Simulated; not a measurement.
# Valence band of MgTi₂S₄ at several photon energies

MgTi₂S₄, triclinic, space group P1 (No. 1), with a = 3.505 Å, b = 3.506 Å, c = 13.403 Å, α = 83.5°, β = 89.9° and γ = 60.0°. Calculated with the LDA functional (a plane-wave cutoff of 420 eV and 14 × 14 × 4 k-points); the density of states was taken on 18 × 18 × 4 k-points. Each shell's density of states is weighted with its atomic cross section and its angular factor (unpolarised light, analyser at 60°) and broadened (Gaussian of 0.35 eV, Lorentzian of 0.1 eV growing by 0.08 eV per eV of depth).

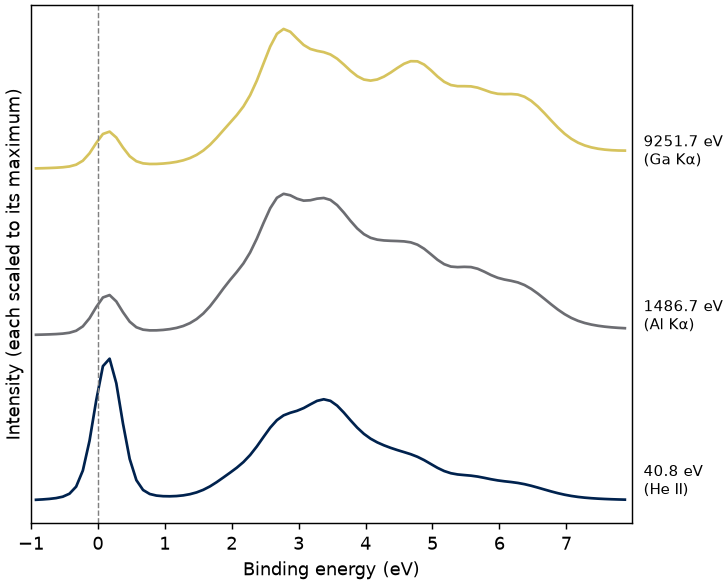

Shares of the plotted intensity:

| photon energy | Ti 3d (%) | S 3p (%) | S 3s (%) | Ti 4s (%) |
| --- | --- | --- | --- | --- |
| 40.8 eV (He II) | 79 | 19 | 1 | 0 |
| 1486.7 eV (Al Kα) | 8 | 78 | 10 | 2 |
| 9251.7 eV (Ga Kα) | 1 | 50 | 34 | 11 |

The strongest peak in the plot lies at 0.2 eV for 40.8 eV photons and at 2.8 eV for 1486.7 eV photons. S 3s gives 1 % of the plotted intensity at 40.8 eV and 34 % at 9251.7 eV. Another strong line lies outside the plot: S 3s at 12.8 eV (with 1486.7 and 9251.7 eV photons). With the lifetime broadening chosen here, its tail reaches into the plot and counts in the shares.

Measured spectra hold satellites and a background too, and their peaks are shifted by self-energy effects. The structure is taken as given: this run doesn't tell whether it is the form that the compound takes at room conditions.

Run time: 69 s on 8 threads of Arm Neoverse V2, shared host (SCF and DOS, LDA, MgTi2S4, 7 atoms, k-mesh 14×14×4, cutoff 420 eV, dense mesh 18×18×4).
